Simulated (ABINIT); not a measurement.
Run report: YSi2, positron calculation (part 1 of 2)

The run: positron calculation of YSi2 (P6/mmm, 3 atoms in the cell). Method and program: Kohn-Sham DFT of a periodic cell, PBEsol, JTH PAW PBE v2.0, no spin polarisation (ABINIT 10.8.3).

The structure derives from an entry of the Crystallography Open Database. The geometry was changed: volume scaled by 0.92.

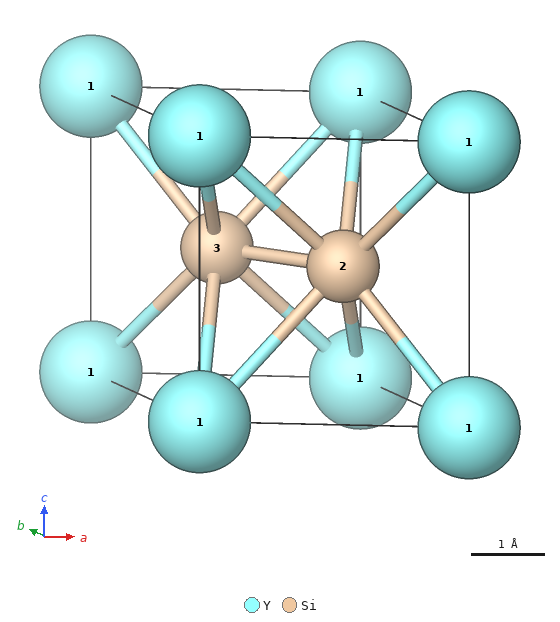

The input geometry (ball-and-stick view of the cell of the calculation, seen slightly off an axis; atoms are numbered from 1 in the order of the input). An atom can appear more than once, as a periodic image. Near neighbours in the periodic cell (some may lie outside the picture): Y has 12 Si at 2.95 Å; Si has 3 Si at 2.16 Å and 6 Y at 2.95 Å.

### Input file
```
ndtset 2

pp_dirpath "./"
pseudos "Y.GGA_PBE-JTH.xml, Si.GGA_PBE-JTH.xml"

structure "poscar:POSCAR"
natom 3
chkprim 0
chksymtnons 0
tolsym 1.0e-6

ecut 12.0
pawecutdg 24.0

ixc -116133

nstep 80

iomode 3
prteig 0
prtebands 0
prtwf 0

kptopt1 1
ngkpt1 8 8 6
nshiftk1 1
shiftk1 0.0 0.0 0.0
nband1 14
occopt1 3
tsmear1 0.05 eV
tolvrs1 1.0e-10
prtden1 1

positron2 1
ixcpositron2 11
getden2 1
kptopt2 0
nkpt2 1
kpt2 0.0 0.0 0.0
nband2 1
occopt2 2
occ2 1.0
posocc2 1.0
toldfe2 1.0e-7
nline2 10
nnsclo2 2
optforces2 0
optstress2 0
prtden2 0
```

### File POSCAR
```
YSi2
1.0
    3.7444669809      0.0000000000      0.0000000000
   -1.8722334905      3.2428035292      0.0000000000
    0.0000000000      0.0000000000      4.0265177405
Y Si
1 2
Direct
    0.0000000000      0.0000000000      0.0000000000  Y
    0.6666666667      0.3333333333      0.5000000000  Si
    0.3333333333      0.6666666667      0.5000000000  Si
```

Run on 1 thread of Intel Xeon (Granite Rapids), 32 GiB of memory available, shared host.

Launched with:
```bash
abinit run.abi > log 2>&1
```

### Output
```
.Version 10.8.3 of ABINIT
 DATASET    1 : space group P6/m m m (#191); Bravais hP (primitive hexag.)
================================================================================
 Values of the parameters that define the memory need for DATASET  1.
     intxc =       0    ionmov =       0      iscf =      17    lmnmax =      18
     lnmax =       6     mgfft =      24  mpssoang =       3    mqgrid =    3001
     natom =       3  nloc_mem =       2    nspden =       1   nspinor =       1
    nsppol =       1      nsym =      24    n1xccc =       1    ntypat =       2
    occopt =       3   xclevel =       2
       mpw =         678          nfft =       13824          nkpt =          40
 PAW method is used; the additional fine FFT grid is defined by:
   mgfftf=        36    nfftf =     36864
================================================================================
================================================================================

 DATASET    2 : space group P6/m m m (#191); Bravais hP (primitive hexag.)
================================================================================
 Values of the parameters that define the memory need for DATASET  2.
     intxc =       0    ionmov =       0      iscf =      17    lmnmax =      18
     lnmax =       6     mgfft =      24  mpssoang =       3    mqgrid =    3001
     natom =       3  nloc_mem =       2    nspden =       1   nspinor =       1
    nsppol =       1      nsym =      24    n1xccc =       1    ntypat =       2
    occopt =       2   xclevel =       2
       mpw =         324          nfft =       13824          nkpt =           1
 PAW method is used; the additional fine FFT grid is defined by:
   mgfftf=        36    nfftf =     36864
================================================================================
================================================================================

--------------------------------------------------------------------------------
------------- Echo of variables that govern the present computation ------------
--------------------------------------------------------------------------------
 -outvars: echo values of preprocessed input variables --------
            acell      1.0000000000E+00  1.0000000000E+00  1.0000000000E+00 Bohr
              amu      8.89058500E+01  2.80855000E+01
          chkprim           0
      chksymtnons           0
             ecut      1.20000000E+01 Hartree
           getden1          0
           getden2          1
              ixc     -116133
      ixcpositron1          1
      ixcpositron2         11
           jdtset        1    2
           kptopt1          1
           kptopt2          0
         kptrlatt        8    0    0      0    8    0      0    0    6
          kptrlen1     4.56540946E+01
          kptrlen2     3.00000000E+01
            natom           3
            nband1         14
            nband2          1
           ndtset           2
            ngfft          24      24      24
          ngfftdg          32      32      36
             nkpt1         40
             nkpt2          1
            nline1          4
            nline2         10
           nnsclo1          0
           nnsclo2          2
            nstep          80
             nsym          24
           ntypat           2
           occopt1          3
           occopt2          2
        optforces1          2
        optforces2          0
        optstress1          1
        optstress2          0
        pawecutdg      2.40000000E+01 Hartree
         positron1          0
         positron2          1
           prtden1          1
           prtden2          0
        prtebands           0
           prteig           0
            prtwf           0
            rprim      7.0760170814E+00  0.0000000000E+00  0.0000000000E+00
                      -3.5380085408E+00  6.1280105503E+00  0.0000000000E+00
                       0.0000000000E+00  0.0000000000E+00  7.6090157707E+00
           shiftk1     0.00000000E+00  0.00000000E+00  0.00000000E+00
           shiftk2     5.00000000E-01  5.00000000E-01  5.00000000E-01
          spgroup         191
           toldfe1     0.00000000E+00 Hartree
           toldfe2     1.00000000E-07 Hartree
           tolsym      1.00000000E-06
           tolvrs1     1.00000000E-10
           tolvrs2     0.00000000E+00
           tsmear1     1.83746611E-03 Hartree
           tsmear2     1.00000000E-02 Hartree
            typat      1  2  2
           useylm           1
           xangst      0.0000000000E+00  0.0000000000E+00  0.0000000000E+00
                       1.8722334904E+00  1.0809345097E+00  2.0132588703E+00
                      -3.3333231318E-11  2.1618690195E+00  2.0132588703E+00
            xcart      0.0000000000E+00  0.0000000000E+00  0.0000000000E+00
                       3.5380085407E+00  2.0426701834E+00  3.8045078853E+00
                      -6.2990678083E-11  4.0853403669E+00  3.8045078853E+00
             xred      0.0000000000E+00  0.0000000000E+00  0.0000000000E+00
                       6.6666666667E-01  3.3333333333E-01  5.0000000000E-01
                       3.3333333333E-01  6.6666666667E-01  5.0000000000E-01
            znucl       39.00000   14.00000

================================================================================

 chkinp: Checking input parameters for consistency, jdtset=   1.

 chkinp: Checking input parameters for consistency, jdtset=   2.

================================================================================
== DATASET  1 ==================================================================

--- !DatasetInfo
iteration_state: {dtset: 1, }
dimensions: {natom: 3, nkpt: 40, mband: 14, nsppol: 1, nspinor: 1, nspden: 1, mpw: 678, }
cutoff_energies: {ecut:  12.0, pawecutdg:  24.0, }
electrons: {nelect:   1.90000000E+01, charge:   0.00000000E+00, occopt:   3.00000000E+00, tsmear:   1.83746611E-03, }
meta: {optdriver: 0, ionmov: 0, optcell: 0, iscf: 17, paral_kgb: 0, }
...

 Real(R)+Recip(G) space primitive vectors, cartesian coordinates (Bohr,Bohr^-1):
 R(1)=  7.0760171  0.0000000  0.0000000  G(1)=  0.1413224  0.0815925  0.0000000
 R(2)= -3.5380085  6.1280106  0.0000000  G(2)=  0.0000000  0.1631851  0.0000000
 R(3)=  0.0000000  0.0000000  7.6090158  G(3)=  0.0000000  0.0000000  0.1314230
 Unit cell volume ucvol=  3.2994144E+02 bohr^3
 Angles (23,13,12)=  9.00000000E+01  9.00000000E+01  1.20000000E+02 degrees

 Coarse grid specifications (used for wave-functions):

 getcut: wavevector=  0.0000  0.0000  0.0000  ngfft=  24  24  24
         ecut(hartree)=     12.000   => boxcut(ratio)=   2.02268

 Fine grid specifications (used for densities):

 getcut: wavevector=  0.0000  0.0000  0.0000  ngfft=  32  32  36
         ecut(hartree)=     24.000   => boxcut(ratio)=   2.05064

--- Pseudopotential description ------------------------------------------------
- pspini: atom type   1  psp file is ./Y.GGA_PBE-JTH.xml
 Pseudopotential format is: paw10
 basis_size (lnmax)=  6 (lmn_size= 18), orbitals=   0   0   1   1   2   2
 Spheres core radius: rc_sph= 2.22006614
 Shapefunction is BESSEL type: shapef(r,l)=aa(1,l)*jl(q(1,l)*r)+aa(2,l)*jl(q(2,l)*r)
 Radius for shape functions =  1.86063522
 Compensation charge density is not taken into account in XC energy/potential

- pspini: atom type   2  psp file is ./Si.GGA_PBE-JTH.xml
 Pseudopotential format is: paw10
 basis_size (lnmax)=  4 (lmn_size=  8), orbitals=   0   0   1   1
 Spheres core radius: rc_sph= 1.90944987
 Shapefunction is BESSEL type: shapef(r,l)=aa(1,l)*jl(q(1,l)*r)+aa(2,l)*jl(q(2,l)*r)
 Radius for shape functions =  1.60149249
 Compensation charge density is not taken into account in XC energy/potential

   4.66406743E+02                                ecore*ucvol(ha*bohr**3)
--------------------------------------------------------------------------------

================================================================================

--- !BeginCycle
iteration_state: {dtset: 1, }
solver: {iscf: 17, nstep: 80, nline: 4, wfoptalg: 10, }
tolerances: {tolvrs: 1.00E-10, }
...

     iter   Etot(hartree)      deltaE(h)  residm     nres2
 ETOT  1  -46.576518453962    -4.658E+01 2.627E-01 1.493E+00
 ETOT  2  -46.706245419972    -1.297E-01 3.858E-02 2.470E-01
 ETOT  3  -46.706266824316    -2.140E-05 1.759E-02 5.777E-02
 ETOT  4  -46.706206140213     6.068E-05 2.148E-03 6.980E-04
 ETOT  5  -46.706233041460    -2.690E-05 6.578E-04 1.143E-04
 ETOT  6  -46.706237298328    -4.257E-06 5.322E-04 1.295E-05
 ETOT  7  -46.706238167273    -8.689E-07 3.756E-04 1.587E-06
 ETOT  8  -46.706238388086    -2.208E-07 3.033E-04 6.594E-07
 ETOT  9  -46.706238442296    -5.421E-08 1.671E-04 2.598E-08
 ETOT 10  -46.706238457558    -1.526E-08 1.173E-04 9.963E-08
 ETOT 11  -46.706238461782    -4.224E-09 5.827E-05 4.261E-10
 ETOT 12  -46.706238463036    -1.254E-09 3.918E-05 5.930E-09
 ETOT 13  -46.706238463405    -3.695E-10 3.309E-05 1.192E-10
 ETOT 14  -46.706238463519    -1.133E-10 2.773E-05 7.888E-11

 At SCF step   14       nres2   =  7.89E-11 < tolvrs=  1.00E-10 =>converged.

 Cartesian components of stress tensor (hartree/bohr^3)
  sigma(1 1)= -9.41191992E-04  sigma(3 2)=  0.00000000E+00
  sigma(2 2)= -9.41191993E-04  sigma(3 1)=  0.00000000E+00
  sigma(3 3)= -1.48405898E-04  sigma(2 1)=  5.15480452E-14

--- !ResultsGS
iteration_state: {dtset: 1, }
comment   : Summary of ground state results
lattice_vectors:
- [  7.0760171,   0.0000000,   0.0000000, ]
- [ -3.5380085,   6.1280106,   0.0000000, ]
- [  0.0000000,   0.0000000,   7.6090158, ]
lattice_lengths: [   7.07602,    7.07602,    7.60902, ]
lattice_angles: [ 90.000,  90.000, 120.000, ] # degrees, (23, 13, 12)
lattice_volume:   3.2994144E+02
convergence: {deltae: -1.133E-10, res2:  7.888E-11, residm:  2.773E-05, diffor: null, }
etotal    :  -4.67062385E+01
entropy   :   0.00000000E+00
fermie    :   4.09881566E-01
cartesian_stress_tensor: # hartree/bohr^3
- [ -9.41191992E-04,   5.15480452E-14,   0.00000000E+00, ]
- [  5.15480452E-14,  -9.41191993E-04,   0.00000000E+00, ]
- [  0.00000000E+00,   0.00000000E+00,  -1.48405898E-04, ]
pressure_GPa:   1.9916E+01
xred      :
- [  0.0000E+00,   0.0000E+00,   0.0000E+00,  Y]
- [  6.6667E-01,   3.3333E-01,   5.0000E-01, Si]
- [  3.3333E-01,   6.6667E-01,   5.0000E-01, Si]
cartesian_forces: # hartree/bohr
- [ -2.28318716E-28,  -1.31819872E-28,  -0.00000000E+00, ]
- [  0.00000000E+00,  -4.39399574E-28,  -0.00000000E+00, ]
- [  2.28318716E-28,   5.71219446E-28,  -0.00000000E+00, ]
force_length_stats: {min:   2.63639744E-28, max:   6.15159403E-28, mean:   4.39399574E-28, }
...

 Integrated electronic density in atomic spheres:
 ------------------------------------------------
 Atom  Sphere_radius  Integrated_density
    1        2.22007          8.19547317
    2        1.90945          1.71127940
    3        1.90945          1.71127940

================================================================================

 ----iterations are completed or convergence reached----
```

Timing: the ABINIT run behind this (3 atoms in its input) took 9.2 s of wall time on one thread of Intel Xeon 6975P-C (Granite Rapids). The machine was shared with other jobs, which can slow a run.
